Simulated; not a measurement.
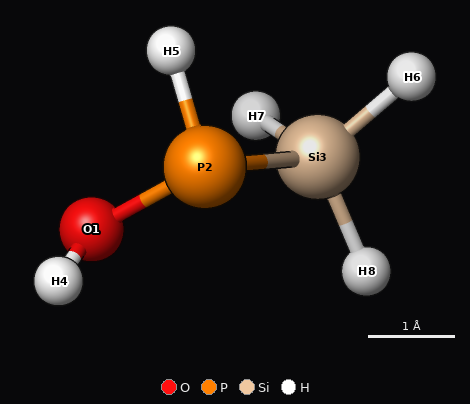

**Figure 1.** The input geometry (ball-and-stick view, seen at a tilt; atoms are numbered from 1 in the order of the input).

## Molecular dynamics, with input and output: SiPH5O (part 1 of 2)

The run: molecular dynamics of SiPH5O. Method and program: UKS r2SCAN-d4/def2-SVP.

The geometry comes from this level: PBE0-D4/def2-TZVP. Figures and captions count atoms from 1; the log counts them from 0 in places.

**What the program printed**
```
Functional definition: r2SCAN
  name "r2SCAN"
  cite "Furness, Kaplan, Ning, Perdew & Sun, J. Phys. Chem. Lett. 11, 8208 (2020) doi:10.1021/acs.jpclett.0c02405"
  cite "Furness, Kaplan, Ning, Perdew & Sun, J. Phys. Chem. Lett. 11, 9248 (2020) doi:10.1021/acs.jpclett.0c03077"
  parent r2scan
  parameter k0 = 0.174
  parameter k1 = 0.065
  parameter a1 = 4.9479
  exchange = r2scan_x(k0 = k0, k1 = k1, a1 = a1)
  correlation = r2scan_c
836 factors; their error is unknown
mean field evaluation 1: about -19281.5238 eV, gradient 3.2e1 eV
mean field evaluation 2: about -19267.6425 eV, gradient 6.6e1 eV
mean field evaluation 4: about -19285.0939 eV, gradient 2.2e0 eV
mean field evaluation 8: about -19285.1317 eV, gradient 2.4e-2 eV
mean field evaluation 16: about -19285.0883 eV, gradient 5.8e-5 eV
mean field -19285.08827870 eV, -708.7139223401 hartree, gradient 5.8e-5 eV, S^2 0.000000; 0 other end points of the search recorded, 0 dependent functions left out
the calculation of the forces begins
reference -19285.08828902 eV, -708.7139227193 hartree; 21, 21 occupied and 54, 54 virtual orbitals, 836 factors
md step     0: t =     0.00 fs  T =  1500.0 K  F+E_penalty+E_count = -19285.12314870 eV  E_kin = 1.163340 eV  conserved = -19283.95980871 eV  (30 SCF iters)
these checks for a lower state are left out or cut short: starts, cluster_reference, orbital_swaps, neighbouring_geometries, increment
836 factors; their error is unknown
mean field -19284.98790100 eV, -708.7102335273 hartree, gradient 1.2e-5 eV, S^2 0.000000; 0 other end points of the search recorded, 0 dependent functions left out
[... from here on the field's lines of each further geometry are left out, up to the last ...]
md step     1: t =     1.00 fs  T =  1388.0 K  F+E_penalty+E_count = -19285.02276969 eV  E_kin = 1.076474 eV  conserved = -19283.94629591 eV  (32 SCF iters, 3 dispersion substeps)
md step     2: t =     2.00 fs  T =  1232.0 K  F+E_penalty+E_count = -19284.89276376 eV  E_kin = 0.955460 eV  conserved = -19283.93730401 eV  (31 SCF iters, 3 dispersion substeps)
md step     3: t =     3.00 fs  T =  1162.7 K  F+E_penalty+E_count = -19284.85032582 eV  E_kin = 0.901772 eV  conserved = -19283.94855342 eV  (31 SCF iters, 3 dispersion substeps)
md step     4: t =     4.00 fs  T =  1058.5 K  F+E_penalty+E_count = -19284.76780909 eV  E_kin = 0.820955 eV  conserved = -19283.94685436 eV  (32 SCF iters, 3 dispersion substeps)
md step     5: t =     5.00 fs  T =   921.8 K  F+E_penalty+E_count = -19284.65591620 eV  E_kin = 0.714930 eV  conserved = -19283.94098665 eV  (31 SCF iters, 3 dispersion substeps)
md step     6: t =     6.00 fs  T =   852.7 K  F+E_penalty+E_count = -19284.60085945 eV  E_kin = 0.661313 eV  conserved = -19283.93954610 eV  (32 SCF iters, 3 dispersion substeps)
md step     7: t =     7.00 fs  T =   880.8 K  F+E_penalty+E_count = -19284.62620433 eV  E_kin = 0.683093 eV  conserved = -19283.94311179 eV  (32 SCF iters, 3 dispersion substeps)
md step     8: t =     8.00 fs  T =   929.9 K  F+E_penalty+E_count = -19284.67210854 eV  E_kin = 0.721173 eV  conserved = -19283.95093514 eV  (32 SCF iters, 3 dispersion substeps)
md step     9: t =     9.00 fs  T =   860.6 K  F+E_penalty+E_count = -19284.62113410 eV  E_kin = 0.667430 eV  conserved = -19283.95370360 eV  (32 SCF iters, 3 dispersion substeps)
md step    10: t =    10.00 fs  T =   661.9 K  F+E_penalty+E_count = -19284.45158924 eV  E_kin = 0.513310 eV  conserved = -19283.93827898 eV  (31 SCF iters, 3 dispersion substeps)
md step    11: t =    11.00 fs  T =   558.7 K  F+E_penalty+E_count = -19284.36831701 eV  E_kin = 0.433282 eV  conserved = -19283.93503525 eV  (32 SCF iters, 3 dispersion substeps)
md step    12: t =    12.00 fs  T =   611.5 K  F+E_penalty+E_count = -19284.42104144 eV  E_kin = 0.474259 eV  conserved = -19283.94678225 eV  (31 SCF iters, 3 dispersion substeps)
md step    13: t =    13.00 fs  T =   663.0 K  F+E_penalty+E_count = -19284.46049892 eV  E_kin = 0.514201 eV  conserved = -19283.94629817 eV  (32 SCF iters, 3 dispersion substeps)
md step    14: t =    14.00 fs  T =   685.3 K  F+E_penalty+E_count = -19284.47526948 eV  E_kin = 0.531488 eV  conserved = -19283.94378117 eV  (32 SCF iters, 3 dispersion substeps)
md step    15: t =    15.00 fs  T =   720.2 K  F+E_penalty+E_count = -19284.50253683 eV  E_kin = 0.558538 eV  conserved = -19283.94399855 eV  (31 SCF iters, 3 dispersion substeps)
md step    16: t =    16.00 fs  T =   768.1 K  F+E_penalty+E_count = -19284.54178549 eV  E_kin = 0.595687 eV  conserved = -19283.94609867 eV  (31 SCF iters, 3 dispersion substeps)
md step    17: t =    17.00 fs  T =   783.4 K  F+E_penalty+E_count = -19284.55756320 eV  E_kin = 0.607538 eV  conserved = -19283.95002514 eV  (32 SCF iters, 3 dispersion substeps)
md step    18: t =    18.00 fs  T =   707.2 K  F+E_penalty+E_count = -19284.49651190 eV  E_kin = 0.548473 eV  conserved = -19283.94803908 eV  (32 SCF iters, 3 dispersion substeps)
md step    19: t =    19.00 fs  T =   616.9 K  F+E_penalty+E_count = -19284.41181643 eV  E_kin = 0.478417 eV  conserved = -19283.93339911 eV  (31 SCF iters, 3 dispersion substeps)
the calculation of the forces begins
reference -19284.45575769 eV, -708.6906776217 hartree; 21, 21 occupied and 54, 54 virtual orbitals, 836 factors
836 factors; their error is unknown
mean field evaluation 192: about -19284.4557 eV, gradient 4.2e-5 eV
mean field -19284.45574755 eV, -708.6906772491 hartree, gradient 2.4e-5 eV, S^2 0.000000; 1 other end points of the search recorded, 0 dependent functions left out
the calculation of the forces begins
reference -19284.45575769 eV, -708.6906776217 hartree; 21, 21 occupied and 54, 54 virtual orbitals, 836 factors
md step    20: t =    20.00 fs  T =   708.5 K  F+E_penalty+E_count = -19284.49045343 eV  E_kin = 0.549474 eV  conserved = -19283.94097913 eV  (32 SCF iters, 3 dispersion substeps)
```

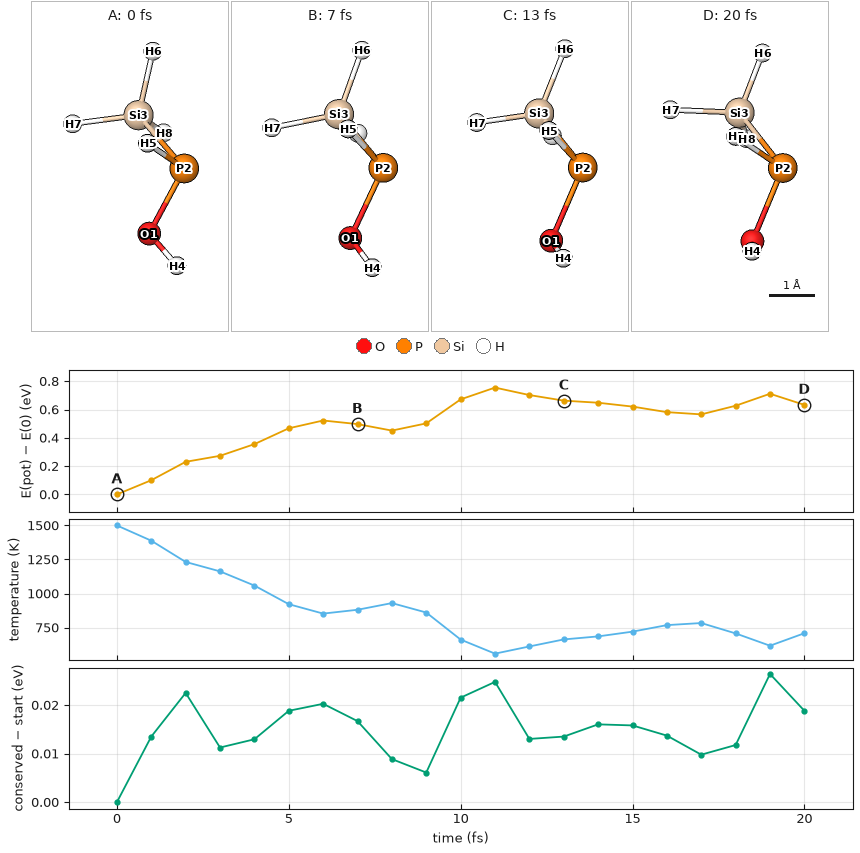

**Figure 2.** Frames of the molecular dynamics (ball-and-stick, seen at an oblique angle) above the curves, on which the letters mark them. The trajectory kept here has 21 frames over 20 fs. The temperature starts at 1500 K, ranges from 559 to 1500 K and averages 680 K over the second half. The potential energy ends 0.633 eV above its first value. The conserved quantity stays within 0.026 eV. After an unweighted best fit of the last frame on the first, the root-mean-square displacement is 0.33 Å, and O1 has moved furthest (0.55 Å).

```
Total energy: -19284.49046356 eV, -708.6919530389 hartree
Atom 0 at    -1.309009     0.312593    -1.554088 Å, force     1.099468    -1.690785     3.541232 eV/Å
Atom 1 at    -0.434729     1.060744    -0.200425 Å, force     0.443145     0.311828    -1.423529 eV/Å
Atom 2 at     0.593169    -0.616736     0.899519 Å, force     0.581747    -1.421470    -2.279202 eV/Å
Atom 3 at    -1.212910     0.986138    -2.169767 Å, force    -0.023116     2.142124    -2.423535 eV/Å
Atom 4 at     0.981521     1.270211    -0.808860 Å, force    -1.529231    -0.113111     0.496167 eV/Å
Atom 5 at     1.344075     0.008170     1.955830 Å, force     0.368035     0.503838     0.894157 eV/Å
Atom 6 at     1.654531    -1.233308    -0.104667 Å, force    -0.862580     0.289063     0.934772 eV/Å
Atom 7 at    -0.330724    -1.695005     1.324647 Å, force    -0.077468    -0.021488     0.259937 eV/Å
Dipole moment:     0.179399     0.149923    -0.008653 e Å
```

**Trajectory as extended XYZ (Å, eV, eV/Å), 21 frames, from step=0 to step=20**
```
8
Properties=species:S:1:pos:R:3:forces:R:3 step=0 time_fs=0.0 energy=-19285.12315 temperature=1500.0
O    -1.1256    0.2750   -1.4853   -0.0010  -0.5010  -0.4435
P    -0.4528    1.0990   -0.2030    0.0099   0.4028   0.4599
Si    0.5561   -0.6327    0.8419   -0.0151   0.0009  -0.0107
H    -1.9808    0.6593   -1.6924   -0.2825   0.1242  -0.0261
H     0.7644    1.5290   -0.8106    0.2204   0.0882  -0.0410
H     1.5034   -0.0386    1.8243    0.0871   0.0435   0.0923
H     1.2941   -1.5176   -0.0973    0.0636  -0.0874  -0.0844
H    -0.4668   -1.4306    1.5665   -0.0824  -0.0711   0.0537
8
Properties=species:S:1:pos:R:3:forces:R:3 step=1 time_fs=1.0 energy=-19285.02277 temperature=1388.0
O    -1.1421    0.2745   -1.4919    2.5667  -1.5214   0.5694
P    -0.4503    1.0956   -0.2022    0.3164   0.5357   0.0208
Si    0.5596   -0.6289    0.8465   -0.2734  -0.6703  -0.9624
H    -1.9266    0.6863   -1.7343   -2.4762   1.3492  -0.6862
H     0.8224    1.5391   -0.7783   -0.4358  -0.1675   0.0994
H     1.4530   -0.0611    1.8337    0.6459   0.3875   0.5585
H     1.3019   -1.5152   -0.1400   -0.1539   0.2353   0.3323
H    -0.4506   -1.4409    1.5608   -0.1897  -0.1485   0.0682
8
Properties=species:S:1:pos:R:3:forces:R:3 step=2 time_fs=2.0 energy=-19284.89276 temperature=1232.0
O    -1.1570    0.2732   -1.4982    3.1278  -1.7848   1.1172
P    -0.4476    1.0923   -0.2014    0.5104   0.6566  -0.2833
Si    0.5630   -0.6253    0.8508   -0.5375  -1.2267  -1.7819
H    -1.8960    0.7262   -1.7827   -2.7137   1.7646  -0.9336
H     0.8763    1.5476   -0.7451   -0.9339  -0.3606   0.1574
H     1.4087   -0.0800    1.8484    1.1146   0.6840   0.9861
H     1.3082   -1.5106   -0.1795   -0.3025   0.4697   0.6780
H    -0.4363   -1.4526    1.5558   -0.2653  -0.2029   0.0602
8
Properties=species:S:1:pos:R:3:forces:R:3 step=3 time_fs=3.0 energy=-19284.85033 temperature=1162.7
O    -1.1700    0.2707   -1.5038    1.4936  -0.6485   0.6638
P    -0.4449    1.0892   -0.2007    0.5790   0.7604  -0.4528
Si    0.5662   -0.6221    0.8545   -0.6731  -1.5676  -2.2423
H    -1.8914    0.7830   -1.8400   -0.8148   0.7268  -0.2458
H     0.9212    1.5526   -0.7104   -1.2531  -0.4848   0.1429
H     1.3752   -0.0923    1.8725    1.3373   0.8299   1.1813
H     1.3117   -1.5015   -0.2125   -0.3742   0.6051   0.9255
H    -0.4245   -1.4662    1.5514   -0.2946  -0.2213   0.0273
8
Properties=species:S:1:pos:R:3:forces:R:3 step=4 time_fs=4.0 energy=-19284.76781 temperature=1058.5
O    -1.1821    0.2678   -1.5090   -0.1548   0.8181  -0.1157
P    -0.4419    1.0864   -0.2001    0.5310   0.8331  -0.5261
Si    0.5692   -0.6195    0.8574   -0.6132  -1.6560  -2.2060
H    -1.8946    0.8467   -1.8997    1.0526  -0.6712   0.7220
H     0.9541    1.5530   -0.6743   -1.4141  -0.5494   0.0729
H     1.3544   -0.0966    1.9079    1.2453   0.7746   1.0126
H     1.3115   -1.4866   -0.2367   -0.3737   0.6480   1.0670
H    -0.4155   -1.4819    1.5473   -0.2731  -0.1971  -0.0267
8
Properties=species:S:1:pos:R:3:forces:R:3 step=5 time_fs=5.0 energy=-19284.65592 temperature=921.8
O    -1.1943    0.2655   -1.5143   -0.8871   1.8220  -0.6266
P    -0.4387    1.0838   -0.1997    0.3758   0.8612  -0.5345
Si    0.5720   -0.6174    0.8596   -0.4254  -1.5402  -1.7260
H    -1.8878    0.9041   -1.9525    1.9723  -1.6138   1.3920
H     0.9735    1.5481   -0.6375   -1.4379  -0.5642  -0.0401
H     1.3455   -0.0936    1.9530    0.9170   0.5617   0.5278
H     1.3078   -1.4654   -0.2507   -0.3067   0.6072   1.0999
H    -0.4092   -1.4995    1.5428   -0.2079  -0.1338  -0.0927
8
Properties=species:S:1:pos:R:3:forces:R:3 step=6 time_fs=6.0 energy=-19284.60086 temperature=852.7
O    -1.2071    0.2642   -1.5199   -0.8794   2.2867  -0.7731
P    -0.4355    1.0815   -0.1994    0.1142   0.8357  -0.4911
Si    0.5746   -0.6159    0.8611   -0.2471  -1.3072  -0.9894
H    -1.8620    0.9460   -1.9920    2.1267  -2.0142   1.6736
H     0.9791    1.5379   -0.6011   -1.3302  -0.5329  -0.1888
H     1.3455   -0.0851    2.0032    0.5061   0.2876  -0.0915
H     1.3012   -1.4385   -0.2541   -0.1749   0.4881   1.0193
H    -0.4048   -1.5184    1.5375   -0.1155  -0.0438  -0.1588
```

Cost: the run behind this (8 atoms in its input) took 49 s of wall time on 2 threads of Intel Xeon at 2.6 GHz. Launch command: `dft run in.yaml --threads 2 --pin off --events-out ev --progress --plain --max-ram 4352MiB`. The host was shared, and the program was a development build.
